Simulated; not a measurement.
## Free carriers and the phonons of AlN (P6_3mc)

Aim: how far do free carriers move the optical modes of AlN (P6_3mc)?

Main program and level: unnamed code; DFT LDA, scalar-relativistic, plane waves, PAW; PAW set soft_1.

The database entry behind the starting cell differs from later determinations by our own check (inner coordinate u about 0.002 short), so it need not match the best structure at ambient conditions.

### 1. Starting point

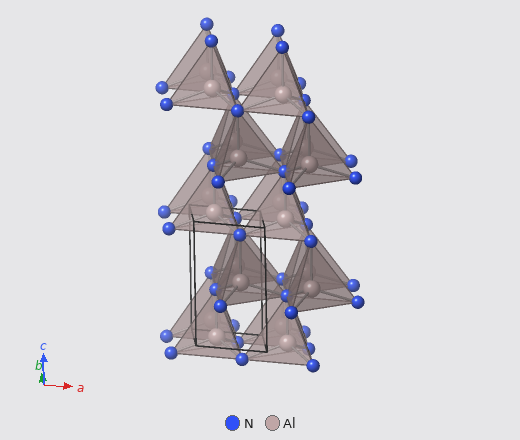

Start, viewed slightly off an axis; nitrogen blue, aluminium light grey. 2×2×2 cells are drawn. Some periodic images of atoms are drawn too.

### 2. Relaxation

Harmonic phonons are second derivatives at a point where the forces vanish, and they are wanted at zero stress, so atoms and cell are relaxed first.

File input.yaml:

```yaml
crystal:
  lattice:
    - [3.113, 0.0, 0.0]
    - [-1.5565, 2.695937082, 0.0]
    - [0.0, 0.0, 4.981]
  atoms:
    - { symbol: "N", position: [0.33333333, 0.66666667, 0.38] }
    - { symbol: "N", position: [0.66666667, 0.33333333, 0.88] }
    - { symbol: Al, position: [0.33333333, 0.66666667, 0.0] }
    - { symbol: Al, position: [0.66666667, 0.33333333, 0.5] }
kpoints:
  mp_grid: { grid: [9, 9, 6] }
hamiltonian:
  xc: lda
  pseudopotentials: { kind: paw, paw: { folder: soft_1 }, xc_functional: pbe }
scf:
  occupations: { method: gaussian, width: 0.02 }
output:
  forces: true
  stress: true
  eigenvalues: true
relax:
  adjacent_minimum: "off"
  f_tol: 0.005
  max_steps: 80
  cell: { stress_tol: 0.05 }
```

On the command line:

```
> dft run input.yaml --threads 4 --pin off --max-ram 16384MiB --backend cpu --events-out ev --progress --plain --runs-dir out
```

Numbers of over 12 decimals in the logs are rounded to 6 here.

The program printed:

```text
Engine: dft, aarch64-unknown-linux-gnu
Pseudopotentials: kind: paw
Pseudopotential: N, paw, valence charge 5, recommended cutoff 420 eV (normal), soft_1/N.paw
Pseudopotential: Al, paw, valence charge 3, recommended cutoff 420 eV (normal), soft_1/Al.paw
Functional definition: SPW92
  exchange = slater_x
  correlation = pw_c
Crystal: 4 atoms, lattice volume = 41.803 Å³
Basis set: ecut = 420 eV, 809 PW (Γ)
Bands: 12, of which v1, the nominal top of the filled ones, is band 8 counted from 1 (7 counted from 0)
Symmetry: 12 space group operations
Space group: P63mc (ITA 186), of the structure as read, at distance tolerance 3.5e-5 Å
k-points: 48 of 486 (time reversal used)
Non-local potential: N, projectors of the file, l = 0: 2, l = 1: 2, l = 2: 1
Non-local potential: Al, projectors of the file, l = 0: 2, l = 1: 2, l = 2: 1
PAW form: soft (Blöchl's): semilocal exchange-correlation on the pseudo side does not see the compensation charge
PAW frozen core: N, regenerated for the run's functional, and the local potential with it (the file was generated under x = pbe(κ = 0.804, μ = 0.219515), c = pbe(β = 0.066725))
PAW frozen core: Al, regenerated for the run's functional, and the local potential with it (the file was generated under x = pbe(κ = 0.804, μ = 0.219515), c = pbe(β = 0.066725))
PAW one-centre angular grid: N, 110 points (default); XC on 64 Gauss nodes
PAW one-centre angular grid: Al, 110 points (default); XC on 64 Gauss nodes
Initial density: superposition of atomic densities (chi_scale 0.1, normalization cell, long waves kept (reshape's long-wave potential 0.00 eV rms))
Initial wavefunctions: pseudopotential atomic-orbital guess
Functional: x = slater, c = lda
SCF iter   1: F=—  HF=-1782.649357 eV  |F-HF|=—  |Δ(HF+E_count)|=         —  Δρ=1.33e-1  dr2=9.09e0  ethr=3.10e-3  ⟨swp⟩=5.8  Hψ=3644  notcnv=0
preconditioner: auto → none  [insulator: Δε(μ)=5.617 eV  Ē_g=14.157 eV  σ=0.020 eV  W_gap=1.00  n_scr=2 (ndim 8)  ℏωp=23.0 eV  f_vac=0.000  D(μ)=0.00/eV (n_scr^D=0)  ε∞_Penn≈3.6]
SCF iter   2: F=—  HF=-1779.833709 eV  |F-HF|=—  |Δ(HF+E_count)|=    2.82e0  Δρ=3.44e-2  dr2=3.38e-1  ethr=3.10e-3  ⟨swp⟩=2.9  Hψ=1689  notcnv=0
SCF iter   3: F=—  HF=-1779.712677 eV  |F-HF|=—  |Δ(HF+E_count)|=   1.21e-1  Δρ=1.28e-2  dr2=4.01e-2  ethr=2.11e-3  ⟨swp⟩=1.0  Hψ=664  notcnv=0
SCF iter   4: F=—  HF=-1779.697166 eV  |F-HF|=—  |Δ(HF+E_count)|=   1.55e-2  Δρ=4.61e-4  dr2=6.44e-5  ethr=2.50e-4  ⟨swp⟩=2.0  Hψ=766  notcnv=0
SCF iter   5: F=—  HF=-1779.697165 eV  |F-HF|=—  |Δ(HF+E_count)|=   1.42e-6  Δρ=4.39e-5  dr2=5.29e-7  ethr=4.02e-7  ⟨swp⟩=2.0  Hψ=914  notcnv=0
SCF iter   6: F=-1779.697165 eV  HF=-1779.697165 eV  |F-HF|=5.40e-10  |Δ(HF+E_count)|=   7.83e-8  Δρ=6.53e-6  dr2=5.24e-9  ethr=6.25e-10  ⟨swp⟩=5.1  Hψ=3021  notcnv=0
SCF 1 converged in 6 iterations: F = -1779.697165 eV  dr2 = 5.24e-9
  greatest PAW one-centre occupation: 0.781 electrons in one spin orbital (limit 2), on the N atom at site 1 (counted from 0), in its partial waves of l = 0
relax step   1: F+E_penalty+E_count = -1779.69716464 eV  Δ(F+E_penalty+E_count) = +0.000e0 eV  max|allowed force component| = 1.169e-1 eV/Å  Δτ_max = 0.0000 Å  P = -4.674 GPa  Ω = 41.803 Å³  (6 SCF iters, dr2 threshold 1.00e-7 eV, accepted)
Crystal: 4 atoms, lattice volume = 41.320 Å³
Basis set: ecut = 420 eV, 785 PW (Γ)
Initial density: handed on by an earlier stage of this run
Initial wavefunctions: those handed on with the density
iter 1 solved again at ethr=2.20e-5 eV; its pass at ethr=3.10e-3 eV (dr2=3.52e-3 eV) is discarded
SCF iter   1: F=—  HF=-1779.710611 eV  |F-HF|=—  |Δ(HF+E_count)|=         —  Δρ=2.76e-3  dr2=3.57e-3  ethr=2.20e-5  ⟨swp⟩=1.0  Hψ=3606  notcnv=0
preconditioner: auto → none  [insulator: Δε(μ)=4.356 eV  Ē_g=13.072 eV  σ=0.020 eV  W_gap=1.00  n_scr=2 (ndim 8)  ℏωp=23.1 eV  f_vac=0.000  D(μ)=0.00/eV (n_scr^D=0)  ε∞_Penn≈4.1]
SCF iter   2: F=—  HF=-1779.709508 eV  |F-HF|=—  |Δ(HF+E_count)|=   1.10e-3  Δρ=4.46e-4  dr2=8.15e-5  ethr=2.20e-5  ⟨swp⟩=2.1  Hψ=1034  notcnv=0
SCF iter   3: F=—  HF=-1779.709470 eV  |F-HF|=—  |Δ(HF+E_count)|=   3.80e-5  Δρ=1.65e-4  dr2=7.77e-6  ethr=5.10e-7  ⟨swp⟩=1.9  Hψ=849  notcnv=0
iter 4 did not close the SCF: its close was put off for the readings that it lacked (scf_convergence_deferred on its scf_iter line)
SCF iter   4: F=-1779.709466 eV  HF=-1779.709466 eV  |F-HF|=7.06e-9  |Δ(HF+E_count)|=   4.54e-6  Δρ=9.25e-6  dr2=2.03e-8  ethr=4.86e-8  ⟨swp⟩=2.0  Hψ=866  notcnv=0
iter 5 did not close the SCF: its close was put off for the readings that it lacked (scf_convergence_deferred on its scf_iter line)
SCF iter   5: F=-1779.709466 eV  HF=-1779.709466 eV  |F-HF|=1.07e-10  |Δ(HF+E_count)|=   2.31e-9  Δρ=1.34e-6  dr2=4.13e-10  ethr=1.27e-10  ⟨swp⟩=2.6  Hψ=977  notcnv=0
SCF iter   6: F=-1779.709466 eV  HF=-1779.709466 eV  |F-HF|=1.14e-12  |Δ(HF+E_count)|=  3.93e-11  Δρ=1.40e-7  dr2=4.04e-12  ethr=2.58e-12  ⟨swp⟩=1.0  Hψ=1764  notcnv=0
the search or the solves at the SCF's close seem to have found levels that the self-consistency loop had missed (the run counts 1). By its estimate they hold under 1e-12 electrons; where the run keeps them, the occupations were computed again with them
SCF 2 converged in 6 iterations: F = -1779.709466 eV  dr2 = 4.04e-12
  greatest PAW one-centre occupation: 0.782 electrons in one spin orbital (limit 2), on the N atom at site 1 (counted from 0), in its partial waves of l = 0
relax step   2: F+E_penalty+E_count = -1779.70946563 eV  Δ(F+E_penalty+E_count) = -1.230e-2 eV  max|allowed force component| = 9.115e-2 eV/Å  Δτ_max = 0.0011 Å  P = -2.340 GPa  Ω = 41.320 Å³  energy of the carried Pulay correction = +1.123e-3 eV  (6 SCF iters, dr2 threshold 4.00e-7 eV, accepted)
Crystal: 4 atoms, lattice volume = 40.834 Å³
iter 1 solved again at ethr=2.35e-5 eV; its pass at ethr=3.10e-3 eV (dr2=3.76e-3 eV) is discarded
SCF iter   1: F=—  HF=-1779.715848 eV  |F-HF|=—  |Δ(HF+E_count)|=         —  Δρ=2.89e-3  dr2=3.82e-3  ethr=2.35e-5  ⟨swp⟩=1.0  Hψ=3632  notcnv=0
preconditioner: auto → none  [insulator: Δε(μ)=4.449 eV  Ē_g=13.165 eV  σ=0.020 eV  W_gap=1.00  n_scr=2 (ndim 8)  ℏωp=23.2 eV  f_vac=0.000  D(μ)=0.00/eV (n_scr^D=0)  ε∞_Penn≈4.1]
SCF iter   2: F=—  HF=-1779.714653 eV  |F-HF|=—  |Δ(HF+E_count)|=   1.19e-3  Δρ=4.87e-4  dr2=9.24e-5  ethr=2.35e-5  ⟨swp⟩=2.1  Hψ=1033  notcnv=0
SCF iter   3: F=—  HF=-1779.714611 eV  |F-HF|=—  |Δ(HF+E_count)|=   4.25e-5  Δρ=1.75e-4  dr2=8.30e-6  ethr=5.77e-7  ⟨swp⟩=2.0  Hψ=878  notcnv=0
iter 4 did not close the SCF: its close was put off for the readings that it lacked (scf_convergence_deferred on its scf_iter line)
SCF iter   4: F=-1779.714606 eV  HF=-1779.714606 eV  |F-HF|=1.21e-8  |Δ(HF+E_count)|=   4.79e-6  Δρ=1.16e-5  dr2=2.99e-8  ethr=5.19e-8  ⟨swp⟩=2.0  Hψ=863  notcnv=0
iter 5 did not close the SCF: its close was put off for the readings that it lacked (scf_convergence_deferred on its scf_iter line)
SCF iter   5: F=-1779.714606 eV  HF=-1779.714606 eV  |F-HF|=1.11e-10  |Δ(HF+E_count)|=   5.04e-9  Δρ=2.09e-6  dr2=9.14e-10  ethr=1.87e-10  ⟨swp⟩=2.4  Hψ=969  notcnv=0
SCF iter   6: F=-1779.714606 eV  HF=-1779.714606 eV  |F-HF|=1.36e-12  |Δ(HF+E_count)|=  2.23e-11  Δρ=1.36e-7  dr2=4.26e-12  ethr=5.71e-12  ⟨swp⟩=1.0  Hψ=1658  notcnv=0
SCF 3 converged in 6 iterations: F = -1779.714606 eV  dr2 = 4.26e-12
  greatest PAW one-centre occupation: 0.783 electrons in one spin orbital (limit 2), on the N atom at site 1 (counted from 0), in its partial waves of l = 0
relax step   3: F+E_penalty+E_count = -1779.71460584 eV  Δ(F+E_penalty+E_count) = -5.140e-3 eV  max|allowed force component| = 3.032e-2 eV/Å  Δτ_max = 0.0023 Å  P = +0.136 GPa  Ω = 40.834 Å³  energy of the carried Pulay correction = +2.266e-3 eV  (6 SCF iters, dr2 threshold 4.00e-7 eV, accepted)
[...]
relax step   4: F+E_penalty+E_count = -1779.71464585 eV  Δ(F+E_penalty+E_count) = -4.002e-5 eV  max|allowed force component| = 1.780e-3 eV/Å  Δτ_max = 0.0018 Å  P = +0.018 GPa  Ω = 40.851 Å³  energy of the carried Pulay correction = +2.226e-3 eV  (6 SCF iters, dr2 threshold 9.99e-8 eV, accepted)
[...]
relax step   5: F+E_penalty+E_count = -1779.71464732 eV  Δ(F+E_penalty+E_count) = -1.471e-6 eV  max|allowed force component| = 4.264e-4 eV/Å  Δτ_max = 0.0003 Å  P = -0.002 GPa  Ω = 40.856 Å³  energy of the carried Pulay correction = +2.212e-3 eV  (6 SCF iters, dr2 threshold 7.55e-8 eV, accepted)
[...]
relax step   6: F+E_penalty+E_count = -1779.71273323 eV  Δ(F+E_penalty+E_count) = +1.914e-3 eV  max|allowed force component| = 3.763e-4 eV/Å  Δτ_max = 0.0000 Å  P = -0.096 GPa  Ω = 40.856 Å³  stress off target by 1.04e-1 GPa  SCF on the basis re-selected at this cell (its energy is not comparable with the rows above)  (6 SCF iters)
[...]
relax step   7: F+E_penalty+E_count = -1779.71278119 eV  Δ(F+E_penalty+E_count) = -4.797e-5 eV  max|allowed force component| = 5.483e-6 eV/Å  Δτ_max = 0.0000 Å  P = -0.001 GPa  Ω = 40.838 Å³  energy of the carried Pulay correction = +4.239e-5 eV  (6 SCF iters, dr2 threshold 2.69e-8 eV, accepted)
iter 1 solved again at ethr=1.01e-8 eV; its pass at ethr=3.10e-3 eV (dr2=1.62e-6 eV) is discarded
SCF iter   1: F=—  HF=-1779.712745 eV  |F-HF|=—  |Δ(HF+E_count)|=         —  Δρ=3.43e-6  dr2=5.58e-10  ethr=1.01e-8  ⟨swp⟩=3.0  Hψ=5557  notcnv=0
preconditioner: auto → none  [insulator: Δε(μ)=4.416 eV  Ē_g=13.144 eV  σ=0.020 eV  W_gap=1.00  n_scr=2 (ndim 8)  ℏωp=23.2 eV  f_vac=0.000  D(μ)=0.00/eV (n_scr^D=0)  ε∞_Penn≈4.1]
SCF iter   2: F=—  HF=-1779.712745 eV  |F-HF|=—  |Δ(HF+E_count)|=  3.04e-10  Δρ=1.67e-6  dr2=1.22e-10  ethr=3.49e-12  ⟨swp⟩=2.3  Hψ=936  notcnv=0
iter 3 did not close the SCF: its close was put off for the readings that it lacked (scf_convergence_deferred on its scf_iter line)
SCF iter   3: F=-1779.712745 eV  HF=-1779.712745 eV  |F-HF|=2.96e-12  |Δ(HF+E_count)|=  1.76e-10  Δρ=2.55e-7  dr2=8.48e-12  ethr=1.00e-12  ⟨swp⟩=1.4  Hψ=661  notcnv=0
iter 4 did not close the SCF: its close was put off for the readings that it lacked (scf_convergence_deferred on its scf_iter line)
SCF iter   4: F=-1779.712745 eV  HF=-1779.712745 eV  |F-HF|=6.82e-13  |Δ(HF+E_count)|=  1.59e-12  Δρ=2.65e-8  dr2=1.37e-13  ethr=1.00e-12  ⟨swp⟩=1.0  Hψ=576  notcnv=0
iter 5 did not close the SCF: its close was put off for the readings that it lacked (scf_convergence_deferred on its scf_iter line)
SCF iter   5: F=-1779.712745 eV  HF=-1779.712745 eV  |F-HF|=6.82e-13  |Δ(HF+E_count)|=  4.55e-13  Δρ=5.64e-9  dr2=1.29e-14  ethr=1.00e-12  ⟨swp⟩=1.0  Hψ=576  notcnv=0
iter 6 did not close the SCF: its close was put off for the readings that it lacked (scf_convergence_deferred on its scf_iter line)
SCF iter   6: F=-1779.712745 eV  HF=-1779.712745 eV  |F-HF|=4.55e-13  |Δ(HF+E_count)|=  2.27e-13  Δρ=2.16e-9  dr2=1.88e-15  ethr=1.00e-12  ⟨swp⟩=1.0  Hψ=576  notcnv=0
SCF iter   7: F=-1779.712745 eV  HF=-1779.712745 eV  |F-HF|=4.55e-13  |Δ(HF+E_count)|=  2.27e-13  Δρ=1.30e-10  dr2=5.46e-18  ethr=1.00e-12  ⟨swp⟩=1.0  Hψ=1344  notcnv=0
SCF 8 converged in 7 iterations: F = -1779.712745 eV  dr2 = 5.46e-18
relax step   8: F+E_penalty+E_count = -1779.71274497 eV  Δ(F+E_penalty+E_count) = +3.622e-5 eV  max|allowed force component| = 2.565e-5 eV/Å  Δτ_max = 0.0000 Å  P = -0.002 GPa  Ω = 40.838 Å³  stress off target by 3.35e-3 GPa  SCF on the basis re-selected at this cell (its energy is not comparable with the rows above)  (7 SCF iters)
basis re-selected at this cell: Δ(F+E_penalty+E_count) = +3.622e-5 eV, ΔP = -0.001 GPa vs the last step (what re-selecting the basis moved, of the pressure what is left beyond the Pulay correction that the steps carried, after the strain that the cell walked since its last selection, with what the two solves' SCF thresholds leave and, on support functions, any second-order correction that the steps lacked; it is no m [...]
SCF converged after 7 iterations
Free energy (F): -1779.712745 eV
Harris-Foulkes:  -1779.712745 eV  (|F-HF|=4.55e-13)
Internal energy: -1779.712745 eV  (E = F + TS)
E sigma→0 (E₀):  -1779.712745 eV
Fermi energy:    9.303162 eV
--- Per-component energies (eV) ---
  E_band       = 29.386843
  E_kinetic    = 313.985346
  E_local      = -417.738019  (includes V_loc(G=0)·N_el)
  E_nonlocal   = 93.398245
  E_hartree    = 152.386880
  E_xc         = -196.400463
  E_vxc        = -213.861940  (∫ρ·V_xc dr)
  E_paw        = -1129.325579  (= ΣΔE_a)
  E_vpaw       = -51.172189  (= ΣTr[D̂ρ^β])
  E_aug_tail   = 0.001642  (compensation charges beyond the density's cutoff)
  E_ewald      = -596.292316
  E_core_change = 0.271521  (= ΣΔE_core)
  E_smearing   = -0.000000  (= −TS)
  E_closure    = 0.000000  (closes the sum)
  Σ components = -1779.712745   (vs F -1779.712745, Δ=0.00e0)
--- Forces (eV/Å), atoms counted from 1 ---
  atom   1  N      0.00000000    -0.00000000    -0.00002148
  atom   2  N     -0.00000000     0.00000000    -0.00002148
  atom   3  Al    -0.00000000     0.00000000     0.00002981
  atom   4  Al     0.00000000     0.00000000     0.00002981
  max |Σ_I F_I| component: 1.67e-5 eV/Å
--- Stress (GPa, compression-positive) ---
       -0.001965      -0.000000      -0.000000
       -0.000000      -0.001965       0.000000
       -0.000000       0.000000      -0.003345
  P = ⅓ Tr σ = -0.0024 GPa (-0.024 kbar)
--- Band table (eV; the first three rows and the last of 48) ---
  k-point 0: bands = [... 4 lower, 6.2090, 6.8672, 6.8672, 7.0953, 11.5111, 13.8318, 17.7538, 18.2026]
  k-point 1: bands = [... 4 lower, 6.2507, 6.4977, 6.8205, 6.8205, 11.9883, 13.9061, 17.5741, 18.1707]
  k-point 2: bands = [... 4 lower, 6.3658, 6.3658, 6.6950, 6.6950, 12.9180, 13.9913, 17.2792, 18.2228]
  k-point 47: bands = [... 4 lower, 3.1126, 3.1126, 6.2892, 6.2892, 14.4551, 14.4551, 14.9279, 14.9279]
--- Relaxed structure (6 steps of the walk, 6 accepted, 2 SCFs on fresh bases) ---
  F+E_penalty+E_count = -1779.71274497 eV   max|allowed force component| = 2.565e-5 eV/Å   (the final SCF, on the basis selected at the relaxed cell)
  cell:  # Å, volume = 40.8382 Å³
    - [3.088622, 9.021499312605979e-19, 0]
    - [-1.544311, 2.674826, 0]
    - [0, 0, 4.943175]
  atoms:
    - { symbol: N, position: [0.333333, 0.666667, 0.380990] }
    - { symbol: N, position: [0.666667, 0.333333, 0.880990] }
    - { symbol: Al, position: [0.333333, 0.666667, -0.000990245] }
    - { symbol: Al, position: [0.666667, 0.333333, 0.499010] }
```

Run time: 5.8 s. Hardware: 4 threads of Arm Neoverse V2, shared host; peak memory 0.34 GiB; 19 s of CPU time.

Relaxation path:

```
step  energy less that of the first step (eV)  largest force component (eV/Å)  pressure (GPa)  volume (Å³)
   1                                   0.0000                          0.1169           -4.67        41.80
   2                                  -0.0123                          0.0912           -2.34        41.32
   3                                  -0.0174                          0.0303            0.14        40.83
   4                                  -0.0175                          0.0018            0.02        40.85
   5                                  -0.0175                          0.0004            0.00        40.86
  6*                                  -0.0156                          0.0004           -0.10        40.86
   7                                  -0.0156                          0.0000            0.00        40.84
  8*                                  -0.0156                          0.0000            0.00        40.84
```

Relaxation steps marked * repeat the geometry before them on a plane-wave basis chosen anew for their cell, so energy and pressure can jump there.

The run keeps the 12 symmetry operations that it works with, so distortions that break them were not tested.

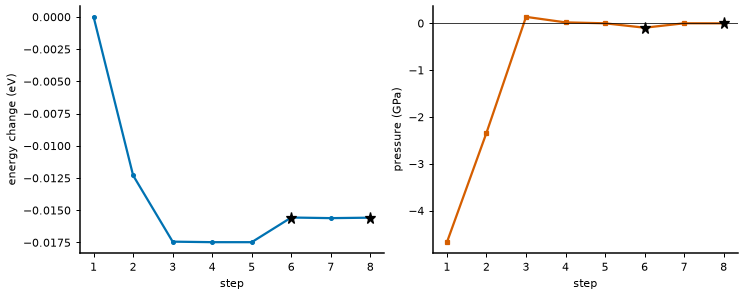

Energy and pressure along the relaxation. Stars mark steps on a basis chosen anew.

```
conventional cell, symmetrised  before  after  change
                         a (Å)   3.113  3.089  -0.8 %
                         b (Å)   3.113  3.089  -0.8 %
                         c (Å)   4.981  4.943  -0.8 %
              volume (Å³/atom)   10.45  10.21  -2.3 %
```

Final coordinates:

```cif
data_structure
_symmetry_space_group_name_H-M 'P 1'
_symmetry_Int_Tables_number 1
_cell_length_a 3.0886
_cell_length_b 3.0886
_cell_length_c 4.9432
_cell_angle_alpha 90.000
_cell_angle_beta 90.000
_cell_angle_gamma 120.000
_cell_volume 40.84
loop_
_atom_site_label
_atom_site_type_symbol
_atom_site_fract_x
_atom_site_fract_y
_atom_site_fract_z
_atom_site_occupancy
N1 N 0.33333 0.66667 0.38099 1
N2 N 0.66667 0.33333 0.88099 1
Al3 Al 0.33333 0.66667 0.99901 1
Al4 Al 0.66667 0.33333 0.49901 1
```

This step gave:

* pressure: -0.002425 GPa
* gap on the k-mesh: 4.416 eV
* volume per atom: 10.21 Å³

In this step the volume went from 10.45 to 10.21 Å³/atom.

### 3. Tight relaxation

Phonons need small forces and stress, so the relaxation is finished with tight tolerances on 9×9×6 k points.

input.yaml, the sections that differ from step 2:

```yaml
crystal:
  lattice:
    - [3.0886224674, 0.0, 0.0]
    - [-1.5443112337, 2.6748255195, 0.0]
    - [0.0, 0.0, 4.9431753232]
  atoms:
    - { symbol: "N", position: [0.3333333333, 0.6666666667, 0.3809902453] }
    - { symbol: "N", position: [0.6666666667, 0.3333333333, 0.8809902453] }
    - { symbol: Al, position: [0.3333333333, 0.6666666667, -0.0009902453] }
    - { symbol: Al, position: [0.6666666667, 0.3333333333, 0.4990097547] }
scf:
  occupations: { method: fixed }
relax:
  adjacent_minimum: "off"
  f_tol: 0.001
  max_steps: 60
  cell: { stress_tol: 0.01 }
# kpoints, hamiltonian, output: as in step 2
```

The program printed:

```text
[...]
Crystal: 4 atoms, lattice volume = 40.838 Å³
Basis set: ecut = 420 eV, 785 PW (Γ)
Bands: 12, of which v1, the nominal top of the filled ones, is band 8 counted from 1 (7 counted from 0)
Symmetry: 12 space group operations
[...]
k-points: 48 of 486 (time reversal used)
[...]
--- Relaxed structure (1 steps of the walk, 1 accepted, 1 SCFs on fresh bases) ---
[...]
cell:  # Å, volume = 40.8382 Å³
    - [3.088622, 0.0, 0.0]
    - [-1.544311, 2.674826, 0.0]
    - [0.0, 0.0, 4.9431753232]
  atoms:
    - { symbol: N, position: [0.333333, 0.666667, 0.380990] }
    - { symbol: N, position: [0.666667, 0.333333, 0.8809902453] }
    - { symbol: Al, position: [0.333333, 0.666667, -0.000990245] }
    - { symbol: Al, position: [0.666667, 0.333333, 0.4990097547] }
[key lines of the parts left out:]
SCF converged after 5 iterations
Free energy (F): -1779.712745 eV
Fermi energy:    7.095270 eV
P = ⅓ Tr σ = -0.0024 GPa (-0.024 kbar)
```

Elapsed: 1.6 s, on 4 threads; peak memory 0.32 GiB.

Little changed from the start: no atom moved by 0.005 Å and no cell edge by 0.1 %.

Numbers from this step:

```yaml
pressure: -0.002424 GPa
```

The largest force component left is 0.030 meV/Å and the pressure is -0.002 GPa, within the tolerances set. The cell now holds 10.21 Å³/atom.

### 4. Relaxation of a member: no carriers

The cell of the neutral crystal is kept with no carriers. The bands are sampled on 26×26×15 points with Fermi-Dirac filling of 0.03 eV.

Edit input.yaml of step 3 so:

```diff
@@ -11,3 +11,3 @@
 kpoints:
-  mp_grid: { grid: [9, 9, 6] }
+  mp_grid: { grid: [26, 26, 15] }
 hamiltonian:
@@ -16,3 +16,3 @@
 scf:
-  occupations: { method: fixed }
+  occupations: { method: fermi_dirac, width: 0.03 }
 output:
@@ -25,2 +25 @@
   max_steps: 60
-  cell: { stress_tol: 0.01 }
```

The program printed:

```text
[...]
--- Relaxed structure (2 steps of the walk, 2 accepted, 0 SCFs on fresh bases) ---
  F+E_penalty+E_count = -1779.71273757 eV   max|allowed force component| = 7.101e-5 eV/Å
  atoms:
    - { symbol: N, position: [0.333333, 0.666667, 0.380990] }
    - { symbol: N, position: [0.666667, 0.333333, 0.8809902453] }
    - { symbol: Al, position: [0.333333, 0.666667, -0.000990245] }
    - { symbol: Al, position: [0.666667, 0.333333, 0.4990097547] }
[key lines of the parts left out:]
SCF converged after 7 iterations
Free energy (F): -1779.712738 eV
Fermi energy:    9.340044 eV
P = ⅓ Tr σ = -0.0026 GPa (-0.026 kbar)
```

Run time: 13 s. Hardware: 4 threads; peak memory 0.63 GiB; 49 s of CPU time.

No atom moved by 0.005 Å in the relaxation.

The largest force component left is 0.075 meV/Å.

(Part 1 of 2 ends here.)

[Logs are printed without paths, hosts, clocks, repeated set-up lines and the standing remarks that a program may print on its own settings, such as how far it seeks lower states.]

[Hosts, paths, dates, database ids (printed as entryN), source tags and the programs' standing remarks are cut or masked in the printed files.]
